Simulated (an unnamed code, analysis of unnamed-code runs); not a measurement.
**V_S (site 1) in SrAl2S4 (Cccm), charge +1**

Wanted: the geometry of V_S (site 1) at charge +1 in SrAl2S4 (Cccm), and the states that it brings. We take a cell of 56 host atoms with 1 S taken out.

Program: the unnamed code. Level of theory: plane-wave PAW DFT, PBEsol; relaxation and single points of a defect supercell at fixed charge in a uniform background. Results are calculated unless marked as measured.

## Step 1: The structure

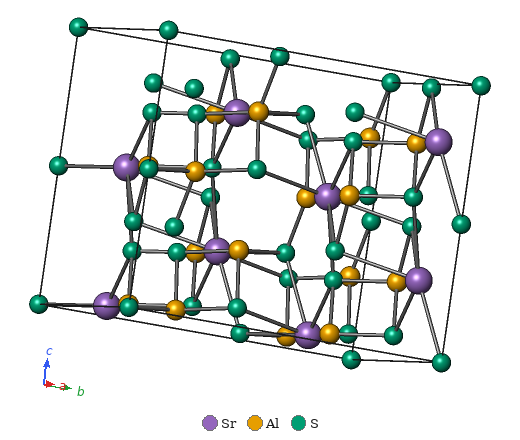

The cell as given, slightly off an axis (strontium purple, aluminium orange, sulfur teal). Bonds to atoms that aren't drawn are left out. Some periodic images of atoms are drawn too.

The cell holds 55 atoms: 8 Sr, 16 Al and 31 S. Its edges and angles: a = 14.695 Å, b = 11.978 Å, c = 11.937 Å, α = 75.8°, β = 52.2°, γ = 52.0°. It derives from SrAl2S4 (space group Cccm). Nearest the centre at fractional (0.324, 0.676, 0.591): Al13 at 2.25 Å, Al10 at 2.29 Å, Sr6 at 3.07 Å, Sr2 at 3.07 Å, S29 at 3.27 Å, S28 at 3.42 Å, S30 at 3.63 Å, Al12 at 3.71 Å. The cell carries charge +1.

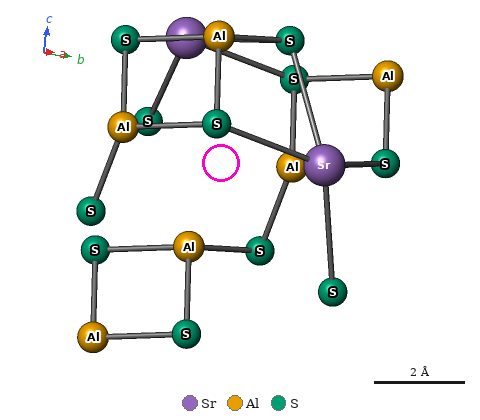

The atoms within 5 Å of the centre. A ring marks the centre wherever it is empty.

The host's dielectric constants go in as inputs: (5.15, 4.65, 4.64) for the electrons alone, (9.32, 8.46, 7.92) with the ions, from a response run on this crystal (DFPT, PBEsol) at that run's own cell.

The cell's shortest repeat is 11.8 Å.

The total moment is held at 1 μB.

## Step 2: Relaxing the atoms, PBEsol

Random displacements of about 0.05 Å break the site symmetry at the start, so that the relaxation can reach a distorted minimum if there is one. Forces are taken at the zone centre alone. The cell holds 1 electron fewer than the neutral one, with a uniform background that keeps it neutral on the whole. The electron count is odd, so at least one spin is unpaired; this run locks the moment at 1 μB.

File qp1_M1.relax_smeared/input.yaml:

```yaml
crystal:
  lattice:
    - [0.0, 10.36681709, 10.41477452]
    - [5.91708563, 0.0, 10.41477452]
    - [5.91708563, 10.36681709, 0.0]
  atoms:
    - { symbol: Sr, position: [0.375, 0.875, 0.125] }
    - { symbol: Sr, position: [0.375, 0.875, 0.625] }
    - { symbol: Sr, position: [0.875, 0.375, 0.125] }
    - { symbol: Sr, position: [0.875, 0.375, 0.625] }
    - { symbol: Sr, position: [0.125, 0.625, 0.375] }
    - { symbol: Sr, position: [0.125, 0.625, 0.875] }
    - { symbol: Sr, position: [0.625, 0.125, 0.375] }
    - { symbol: Sr, position: [0.625, 0.125, 0.875] }
    - { symbol: Al, position: [0.11860939, 0.88139061, 0.11981368] }
    - { symbol: Al, position: [0.11860939, 0.88139061, 0.61981368] }
    - { symbol: Al, position: [0.61860939, 0.38139061, 0.11981368] }
    - { symbol: Al, position: [0.61860939, 0.38139061, 0.61981368] }
    - { symbol: Al, position: [0.38139061, 0.61860939, 0.38018632] }
    - { symbol: Al, position: [0.38139061, 0.61860939, 0.88018632] }
    - { symbol: Al, position: [0.88139061, 0.11860939, 0.38018632] }
    - { symbol: Al, position: [0.88139061, 0.11860939, 0.88018632] }
    - { symbol: Al, position: [0.36981368, 0.13018632, 0.36860939] }
    - { symbol: Al, position: [0.36981368, 0.13018632, 0.86860939] }
    - { symbol: Al, position: [0.86981368, 0.63018632, 0.36860939] }
    - { symbol: Al, position: [0.86981368, 0.63018632, 0.86860939] }
    - { symbol: Al, position: [0.13018632, 0.36981368, 0.13139061] }
    - { symbol: Al, position: [0.13018632, 0.36981368, 0.63139061] }
    - { symbol: Al, position: [0.63018632, 0.86981368, 0.13139061] }
    - { symbol: Al, position: [0.63018632, 0.86981368, 0.63139061] }
    - { symbol: S, position: [0.32363615, 0.67636385, 0.09106717] }
    - { symbol: S, position: [0.32363615, 0.67636385, 0.59106717] }
    - { symbol: S, position: [0.82363615, 0.17636385, 0.09106717] }
    - { symbol: S, position: [0.82363615, 0.17636385, 0.59106717] }
    - { symbol: S, position: [0.17636385, 0.82363615, 0.40893283] }
    - { symbol: S, position: [0.17636385, 0.82363615, 0.90893283] }
    - { symbol: S, position: [0.67636385, 0.32363615, 0.40893283] }
    - { symbol: S, position: [0.67636385, 0.32363615, 0.90893283] }
    - { symbol: S, position: [0.34106717, 0.15893283, 0.07363615] }
    - { symbol: S, position: [0.34106717, 0.15893283, 0.57363615] }
    - { symbol: S, position: [0.84106717, 0.65893283, 0.07363615] }
    - { symbol: S, position: [0.84106717, 0.65893283, 0.57363615] }
    - { symbol: S, position: [0.15893283, 0.34106717, 0.42636385] }
    - { symbol: S, position: [0.15893283, 0.34106717, 0.92636385] }
    - { symbol: S, position: [0.65893283, 0.84106717, 0.42636385] }
    - { symbol: S, position: [0.65893283, 0.84106717, 0.92636385] }
    - { symbol: S, position: [0.41743096, 0.91743096, 0.33256904] }
    - { symbol: S, position: [0.41743096, 0.91743096, 0.83256904] }
    - { symbol: S, position: [0.91743096, 0.41743096, 0.33256904] }
    - { symbol: S, position: [0.91743096, 0.41743096, 0.83256904] }
    - { symbol: S, position: [0.08256904, 0.08256904, 0.16743096] }
    - { symbol: S, position: [0.08256904, 0.08256904, 0.66743096] }
    - { symbol: S, position: [0.58256904, 0.58256904, 0.16743096] }
    - { symbol: S, position: [0.58256904, 0.58256904, 0.66743096] }
    - { symbol: S, position: [0.08256904, 0.58256904, 0.16743096] }
    - { symbol: S, position: [0.08256904, 0.58256904, 0.66743096] }
    - { symbol: S, position: [0.58256904, 0.08256904, 0.16743096] }
    - { symbol: S, position: [0.58256904, 0.08256904, 0.66743096] }
    - { symbol: S, position: [0.41743096, 0.41743096, 0.33256904] }
    - { symbol: S, position: [0.41743096, 0.41743096, 0.83256904] }
    - { symbol: S, position: [0.91743096, 0.91743096, 0.33256904] }
    - { symbol: S, position: [0.91743096, 0.91743096, 0.83256904] }
  supercell: [1, 1, 1]
  defects: [{ vacancy: 25 }]
total_charge: 1
basis:
  ecutwfc: 420
  xc_grid: 2
hamiltonian:
  xc: pbesol
kpoints:
  mp_grid: { grid: [1, 1, 1] }
magnetization:
  spin_polarized: true
  initial_magnetization: 1
  spin_locking: { lock_magnetization: hard }
scf:
  occupations: { method: fermi_dirac, width: 0.01 }
  max_iter: 60
output:
  forces: true
  charged_corrections: { epsilon: [5.15, 4.65, 4.64], static_epsilon: [9.32, 8.46, 7.92] }
relax:
  f_tol: 0.01
  max_steps: 80
  random_displacement: { amplitude: 0.05, seed: 2541 }
checkpoint:
  write: "../qp1_M1.relax_smeared.run"
  compress: false
  write_wavefunctions: true
  write_every: 100000
```

Run with:

```console
$ dft run input.yaml --threads 4 --pin off --max-ram 7536MiB --backend cpu --events-out ev --progress --plain --runs-dir out
```

Numbers of over 12 decimals in the logs are rounded to 6 here.

Log:

```text
[... repeated set-up lines and file paths are left out, and long positions are rounded to six places ...]
Engine: dft, aarch64-unknown-linux-gnu
Pseudopotentials: kind: paw
Pseudopotential: Sr, paw, valence charge 10, recommended cutoff 420 eV (normal), Sr.paw
Pseudopotential: Al, paw, valence charge 3, recommended cutoff 420 eV (normal), Al.paw
Pseudopotential: S, paw, valence charge 6, recommended cutoff 420 eV (normal), S.paw
Functional definition: PBEsol
  exchange = pbesol_x
  correlation = pbesol_c
Crystal: 55 atoms, lattice volume = 1277.713 Å³
Basis set: ecut = 420 eV, 24919 PW (Γ), exchange–correlation on 200×162×160 points (8 copies of the dense FFT grid, shifted against one another)
Bands: 212, of which v1, the nominal top of the filled ones, is band 157 counted from 1 (156 counted from 0)
Symmetry: 1 space group operations
k-points: 1
Non-local potential: Sr, projectors of the file, l = 0: 3, l = 1: 2, l = 2: 2
Non-local potential: Al, projectors of the file, l = 0: 2, l = 1: 2, l = 2: 1
Non-local potential: S, projectors of the file, l = 0: 2, l = 1: 2, l = 2: 2
PAW form: soft (Blöchl's): semilocal exchange-correlation on the pseudo side does not see the compensation charge
PAW frozen core: Sr, regenerated for the run's functional, and the local potential with it (the file was generated under x = pbe(κ = 0.804, μ = 0.219515), c = pbe(β = 0.066725))
PAW frozen core: Al, regenerated for the run's functional, and the local potential with it (the file was generated under x = pbe(κ = 0.804, μ = 0.219515), c = pbe(β = 0.066725))
PAW frozen core: S, regenerated for the run's functional, and the local potential with it (the file was generated under x = pbe(κ = 0.804, μ = 0.219515), c = pbe(β = 0.066725))
PAW one-centre angular grid: Sr, 110 points (default); XC on 64 Gauss nodes
PAW one-centre angular grid: Al, 110 points (default); XC on 64 Gauss nodes
PAW one-centre angular grid: S, 110 points (default); XC on 64 Gauss nodes
Initial density: superposition of atomic densities (chi_scale 0.1, normalization cell, long waves kept (reshape's long-wave potential 0.10 eV rms))
Starting moments: Σ|m| = 1 μB on 55 of 55 sites
Initial wavefunctions: pseudopotential atomic-orbital guess
Functional: x = pbesol(κ = 0.804, μ = 0.123457), c = pbesol(β = 0.046)
SCF iter   1: F=—  HF=-63857.842635 eV  |F-HF|=—  |Δ(HF+E_count)|=         —  Δρ=1.92e-2 (↑1.86e-2 ↓1.92e-2)  dr2=3.14e1  dr2_m=4.22e-2  M=1.000 μB ∫|m|=1.014 μB  β_m=0.30  ethr=3.10e-3  ⟨swp⟩=9.0  Hψ=2484  notcnv=0  defer=48
preconditioner: auto → Resta (q_TF=auto, 2.158 Å⁻¹)  ε∞=4.2  [insulator: Δε(μ)=1.401 eV  Ē_g=9.148 eV  σ=0.010 eV  W_gap=1.00  n_scr=192 (ndim 8)  ℏωp=16.4 eV  f_vac=0.000  D(μ)=0.00/eV (n_scr^D=0)  ε∞_Penn≈4.2]
spin=Collinear: Resta preconditioning applied to the charge; magnetization (m = ρ↑ − ρ↓) channel mixes plain (no charge-response kernel on spin).
SCF iter   2: F=—  HF=-63851.946593 eV  |F-HF|=—  |Δ(HF+E_count)|=    5.90e0  Δρ=1.37e-2 (↑1.33e-2 ↓1.37e-2)  dr2=1.63e1  dr2_m=2.50e-2  M=1.000 μB ∫|m|=1.017 μB  β_m=0.65  ethr=3.10e-3  ⟨swp⟩=4.0  Hψ=799  notcnv=0  defer=100
SCF iter   3: F=—  HF=-63845.847885 eV  |F-HF|=—  |Δ(HF+E_count)|=    6.10e0  Δρ=2.26e-3 (↑2.26e-3 ↓2.25e-3)  dr2=3.12e-1  dr2_m=5.56e-4  M=1.000 μB ∫|m|=1.048 μB  β_m=0.82  ethr=3.10e-3  ⟨swp⟩=4.0  Hψ=668  notcnv=0  defer=100
SCF iter   4: F=—  HF=-63845.888375 eV  |F-HF|=—  |Δ(HF+E_count)|=   4.05e-2  Δρ=4.66e-4 (↑4.66e-4 ↓4.46e-4)  dr2=2.04e-2  dr2_m=2.33e-5  M=1.000 μB ∫|m|=1.056 μB  β_m=0.91  ethr=9.98e-5  ⟨swp⟩=4.0  Hψ=674  notcnv=0  defer=99
SCF iter   5: F=—  HF=-63845.905540 eV  |F-HF|=—  |Δ(HF+E_count)|=   1.72e-2  Δρ=1.55e-4 (↑1.54e-4 ↓1.55e-4)  dr2=3.33e-3  dr2_m=1.89e-6  M=1.000 μB ∫|m|=1.054 μB  β_m=0.96  ethr=6.51e-6  ⟨swp⟩=4.0  Hψ=544  notcnv=0  defer=99
SCF iter   6: F=—  HF=-63845.911101 eV  |F-HF|=—  |Δ(HF+E_count)|=   5.56e-3  Δρ=6.69e-5 (↑6.58e-5 ↓6.69e-5)  dr2=5.37e-4  dr2_m=4.02e-7  M=1.000 μB ∫|m|=1.053 μB  β_m=0.98  ethr=1.06e-6  ⟨swp⟩=3.5  Hψ=620  notcnv=0  defer=99
SCF iter   7: F=—  HF=-63845.913146 eV  |F-HF|=—  |Δ(HF+E_count)|=   2.05e-3  Δρ=2.04e-5 (↑2.02e-5 ↓2.04e-5)  dr2=4.41e-5  dr2_m=9.13e-8  M=1.000 μB ∫|m|=1.053 μB  β_m=0.99  ethr=1.72e-7  ⟨swp⟩=3.0  Hψ=714  notcnv=0  defer=99
SCF iter   8: F=—  HF=-63845.913234 eV  |F-HF|=—  |Δ(HF+E_count)|=   8.78e-5  Δρ=7.67e-6 (↑7.11e-6 ↓7.67e-6)  dr2=5.50e-6  dr2_m=1.29e-8  M=1.000 μB ∫|m|=1.053 μB  β_m=0.97  ethr=1.41e-8  ⟨swp⟩=2.0  Hψ=600  notcnv=0  defer=99
SCF iter   9: F=-63845.913239 eV  HF=-63845.913239 eV  |F-HF|=1.23e-7  |Δ(HF+E_count)|=   5.30e-6  Δρ=2.09e-6 (↑2.09e-6 ↓2.03e-6)  dr2=4.13e-7  dr2_m=1.65e-9  M=1.000 μB ∫|m|=1.053 μB  ethr=7.99e-10  ⟨swp⟩=4.0  Hψ=1352  notcnv=0
SCF 1 converged in 9 iterations: F = -63845.913239 eV  dr2 = 4.13e-7
  greatest PAW one-centre occupation: 0.986 electrons in one spin orbital (limit 2), on the Sr atom at site 6 (counted from 0), in its partial waves of l = 0
relax step   1: F+E_penalty+E_count = -63845.91323916 eV  Δ(F+E_penalty+E_count) = +0.000e0 eV  max|allowed force component| = 1.086e0 eV/Å  Δτ_max = 0.0000 Å  (9 SCF iters, dr2 threshold 2.50e-6 eV, accepted)
[... the SCF cycles and remarks between the steps are left out from here to the last step ...]
relax step   2: F+E_penalty+E_count = -63846.54165026 eV  Δ(F+E_penalty+E_count) = -6.284e-1 eV  max|allowed force component| = 5.482e-1 eV/Å  Δτ_max = 0.1949 Å  (6 SCF iters, dr2 threshold 7.37e-5 eV, accepted)
relax step   3: F+E_penalty+E_count = -63846.69273031 eV  Δ(F+E_penalty+E_count) = -1.511e-1 eV  max|allowed force component| = 1.053e-1 eV/Å  Δτ_max = 0.1468 Å  (6 SCF iters, dr2 threshold 1.88e-5 eV, accepted)
relax step   4: F+E_penalty+E_count = -63846.69885845 eV  Δ(F+E_penalty+E_count) = -6.128e-3 eV  max|allowed force component| = 6.328e-2 eV/Å  Δτ_max = 0.0439 Å  (6 SCF iters, dr2 threshold 6.93e-7 eV, accepted)
relax step   5: F+E_penalty+E_count = -63846.70127865 eV  Δ(F+E_penalty+E_count) = -2.420e-3 eV  max|allowed force component| = 2.154e-2 eV/Å  Δτ_max = 0.0165 Å  (6 SCF iters, dr2 threshold 2.50e-7 eV, accepted)
relax step   6: F+E_penalty+E_count = -63846.70234572 eV  Δ(F+E_penalty+E_count) = -1.067e-3 eV  max|allowed force component| = 2.379e-2 eV/Å  Δτ_max = 0.0423 Å  (7 SCF iters, accepted)
relax step   7: F+E_penalty+E_count = -63846.70804293 eV  Δ(F+E_penalty+E_count) = -5.697e-3 eV  max|allowed force component| = 1.001e-1 eV/Å  Δτ_max = 0.1314 Å  (8 SCF iters, accepted)
relax step   8: F+E_penalty+E_count = -63846.74312535 eV  Δ(F+E_penalty+E_count) = -3.508e-2 eV  max|allowed force component| = 2.864e-1 eV/Å  Δτ_max = 0.1986 Å  (6 SCF iters, dr2 threshold 1.00e-5 eV, accepted)
relax step   9: F+E_penalty+E_count = -63846.82060698 eV  Δ(F+E_penalty+E_count) = -7.748e-2 eV  max|allowed force component| = 3.543e-1 eV/Å  Δτ_max = 0.1940 Å  (5 SCF iters, dr2 threshold 8.20e-5 eV, accepted)
relax step  10: F+E_penalty+E_count = -63846.88751735 eV  Δ(F+E_penalty+E_count) = -6.691e-2 eV  max|allowed force component| = 2.204e-1 eV/Å  Δτ_max = 0.1950 Å  (5 SCF iters, dr2 threshold 1.00e-4 eV, accepted)
relax step  11: F+E_penalty+E_count = -63846.90499954 eV  Δ(F+E_penalty+E_count) = -1.748e-2 eV  max|allowed force component| = 1.411e-1 eV/Å  Δτ_max = 0.0601 Å  (5 SCF iters, dr2 threshold 1.88e-5 eV, accepted)
relax step  12: F+E_penalty+E_count = -63846.90932342 eV  Δ(F+E_penalty+E_count) = -4.324e-3 eV  max|allowed force component| = 6.147e-2 eV/Å  Δτ_max = 0.0297 Å  (5 SCF iters, dr2 threshold 7.70e-6 eV, accepted)
relax step  13: F+E_penalty+E_count = -63846.90978149 eV  Δ(F+E_penalty+E_count) = -4.581e-4 eV  max|allowed force component| = 1.220e-2 eV/Å  Δτ_max = 0.0079 Å  (5 SCF iters, dr2 threshold 7.17e-7 eV, accepted)
SCF iter   1: F=—  HF=-63846.908844 eV  |F-HF|=—  |Δ(HF+E_count)|=         —  Δρ=6.40e-5 (↑6.30e-5 ↓6.40e-5)  dr2=2.98e-4  dr2_m=1.44e-7  M=1.000 μB ∫|m|=1.045 μB  β_m=0.30  ethr=1.06e-6  ⟨swp⟩=5.0  Hψ=952  notcnv=0  defer=102
SCF iter   2: F=—  HF=-63846.908815 eV  |F-HF|=—  |Δ(HF+E_count)|=   2.94e-5  Δρ=4.52e-5 (↑4.45e-5 ↓4.52e-5)  dr2=1.35e-4  dr2_m=7.95e-8  M=1.000 μB ∫|m|=1.045 μB  β_m=0.61  ethr=9.52e-8  ⟨swp⟩=2.0  Hψ=490  notcnv=0  defer=102
SCF iter   3: F=—  HF=-63846.908774 eV  |F-HF|=—  |Δ(HF+E_count)|=   4.06e-5  Δρ=8.05e-6 (↑8.05e-6 ↓7.94e-6)  dr2=2.51e-6  dr2_m=6.26e-9  M=1.000 μB ∫|m|=1.045 μB  β_m=0.70  ethr=4.30e-8  ⟨swp⟩=2.0  Hψ=618  notcnv=0  defer=102
SCF iter   4: F=—  HF=-63846.909943 eV  |F-HF|=—  |Δ(HF+E_count)|=   1.17e-3  Δρ=1.96e-6 (↑1.96e-6 ↓1.94e-6)  dr2=2.48e-7  dr2_m=9.68e-10  M=1.000 μB ∫|m|=1.045 μB  β_m=0.76  ethr=8.02e-10  ⟨swp⟩=2.0  Hψ=635  notcnv=0  defer=102
SCF iter   5: F=-63846.909943 eV  HF=-63846.909943 eV  |F-HF|=1.72e-8  |Δ(HF+E_count)|=   8.25e-8  Δρ=5.57e-7 (↑5.57e-7 ↓5.47e-7)  dr2=2.13e-8  dr2_m=9.92e-11  M=1.000 μB ∫|m|=1.045 μB  ethr=3.19e-11  ⟨swp⟩=4.0  Hψ=1201  notcnv=0
SCF 14 converged in 5 iterations: F = -63846.909943 eV  dr2 = 2.13e-8
relax step  14: F+E_penalty+E_count = -63846.90994285 eV  Δ(F+E_penalty+E_count) = -1.614e-4 eV  max|allowed force component| = 6.147e-3 eV/Å  Δτ_max = 0.0044 Å  (5 SCF iters, accepted)
NSCF: frozen V_eff on 1 k-points
the band table was solved once a step of the walk had ended and its energy, with any forces and stress, was formed, with the checks that follow a solve (2181 applications of the Hamiltonian). They found nothing against the state; [...]
SCF converged after 5 iterations
Magnetization: 1.0000 μB (157.0000 up, 156.0000 down)
Absolute magnetization: 1.0470 μB (∫|ρ↑−ρ↓|, with the PAW one-centre terms)
Spin contamination: 0.0023 ħ² per cell (⟨S²⟩ above its minimum at these occupations)
Per-site moments (μB) at R_I (Å): [(0.000721161, 1.256198), (0.00454057, 1.235657), (0.000308286, 1.261892), [... 52 left out ...]
Free energy (F): -63846.909943 eV
Harris-Foulkes:  -63846.909943 eV  (|F-HF|=1.72e-8)
Internal energy: -63846.909943 eV  (E = F + TS)
E sigma→0 (E₀):  -63846.909943 eV
Fermi energy:    6.191626 (↑ 6.711203, ↓ 5.550485) eV
--- Per-component energies (eV) ---
  E_band       = -1025.231041
  E_kinetic    = 5661.068984
  E_local      = -10492.024576  (includes V_loc(G=0)·N_el)
  E_nonlocal   = 2671.484077
  E_hartree    = 3080.714229
  E_xc         = -4993.796045
  E_vxc        = -4480.655895  (∫ρ·V_xc dr)
  E_paw        = -46542.431543  (= ΣΔE_a)
  E_vpaw       = -546.533762  (= ΣTr[D̂ρ^β])
  E_aug_tail   = -0.000001  (compensation charges beyond the density's cutoff)
  E_ewald      = -13235.226499
  E_core_change = 3.301432  (= ΣΔE_core)
  E_smearing   = -0.000000  (= −TS)
  E_closure    = -0.000000  (closes the sum)
  E_deformation_potential = 12.107046  (in the stress; not in F)
  Σ components = -63846.909943   (vs F -63846.909943, Δ=0.00e0)
--- Forces (eV/Å), atoms counted from 1 ---
  atom   1  Sr     0.00115042    -0.00059915    -0.00107854
  atom   2  Sr     0.00011315     0.00108732    -0.00014767
  [... 3 atoms left out ...]
  atom   6  Sr     0.00096540     0.00097475    -0.00073253
  [... 3 atoms left out ...]
  atom  10  Al    -0.00614712    -0.00407992    -0.00026100
  [... 1 atom left out ...]
  atom  12  Al     0.00606712     0.00092222     0.00020989
  atom  13  Al     0.00017466    -0.00032737     0.00025274
  [... 14 atoms left out ...]
  atom  28  S     -0.00084611     0.00236908    -0.00041281
  atom  29  S      0.00022568    -0.00446907     0.00006845
  atom  30  S      0.00020684     0.00519355     0.00008859
  [... 14 atoms left out ...]
  atom  45  S     -0.00217148    -0.00036609    -0.00566289
  [... 9 atoms left out ...]
  atom  55  S     -0.00291054    -0.00033923     0.00583296
  max |Σ_I F_I| component: 2.12e-5 eV/Å
--- Charged-cell corrections in eV (Makov–Payne, q = +1.000 e, ε = [9.320, 8.460, 7.920]) ---
  F (periodic)     = -63846.909943  (uncorrected; the corrections below are reported, never added to it)
  E_corr1          = +0.223219  (monopole, q²α_M/2ε̄L, of the cell on which ε is isotropic)
  F Makov-Payne    = -63846.686724  (F + E_corr1; no measured alignment; for a localised charge, not one spread in a band: unchecked)
  no potential alignment in this run, which stands beside a crystal: run the host's input off dft write-host-input, and read the two finished runs by dft place-levels (neither reads a slab, a wire or a sheet, whose cell leaves a vacuum)
--- Band table (eV) ---
  k-point 0 ↑: bands = ["-29.4241", "-29.4237", "-29.1444", "-29.1442", [... 204 left out ...] "10.4404", "10.5090", "10.5315", "10.5526"]
  k-point 0 ↓: bands = ["-29.4207", "-29.4203", "-29.1441", "-29.1439", [... 204 left out ...] "10.4509", "10.5185", "10.5614", "10.5764"]
--- Relaxed structure (14 steps of the walk, 14 accepted, 0 SCFs on fresh bases) ---
  F+E_penalty+E_count = -63846.90994285 eV   max|allowed force component| = 6.147e-3 eV/Å
  atoms:
    - { symbol: Sr, position: [0.381504, 0.868426, 0.121103] }
    - { symbol: Sr, position: [0.374534, 0.880950, 0.624834] }
    [... 3 atoms left out ...]
    - { symbol: Sr, position: [0.119552, 0.625835, 0.879812] }
    [... 3 atoms left out ...]
    - { symbol: Al, position: [0.028717, 0.971703, 0.610603] }
    [... 1 atom left out ...]
    - { symbol: Al, position: [0.623703, 0.376708, 0.618884] }
    - { symbol: Al, position: [0.383622, 0.616782, 0.398156] }
    [... 14 atoms left out ...]
    - { symbol: S, position: [0.185456, 0.814962, 0.405054] }
    - { symbol: S, position: [0.184844, 0.815571, 0.896107] }
    - { symbol: S, position: [0.685059, 0.315342, 0.409317] }
    [... 14 atoms left out ...]
    - { symbol: S, position: [0.074321, 0.089693, 0.665297] }
    [... 9 atoms left out ...]
    - { symbol: S, position: [0.910719, 0.926116, 0.828903] }
```

Run time: 2.2 min. Hardware: 4 threads of Arm Neoverse V2, shared host; peak memory 2 GiB.

(Part 1 of 2 ends here.)

[Logs are printed without paths, hosts, clocks, repeated set-up lines and the standing remarks that a program may print on its own settings, such as how far it seeks lower states.]

[Hosts, paths, dates, database ids (printed as entryN), source tags and the programs' standing remarks are cut or masked in the printed files.]

[A defect's name tells the site on which it was built; relaxed atoms can leave that site.]

[For some hosts the program warned that the k-mesh of the response run may be too coarse for force constants and the static dielectric constant; such warnings are not shown here.]
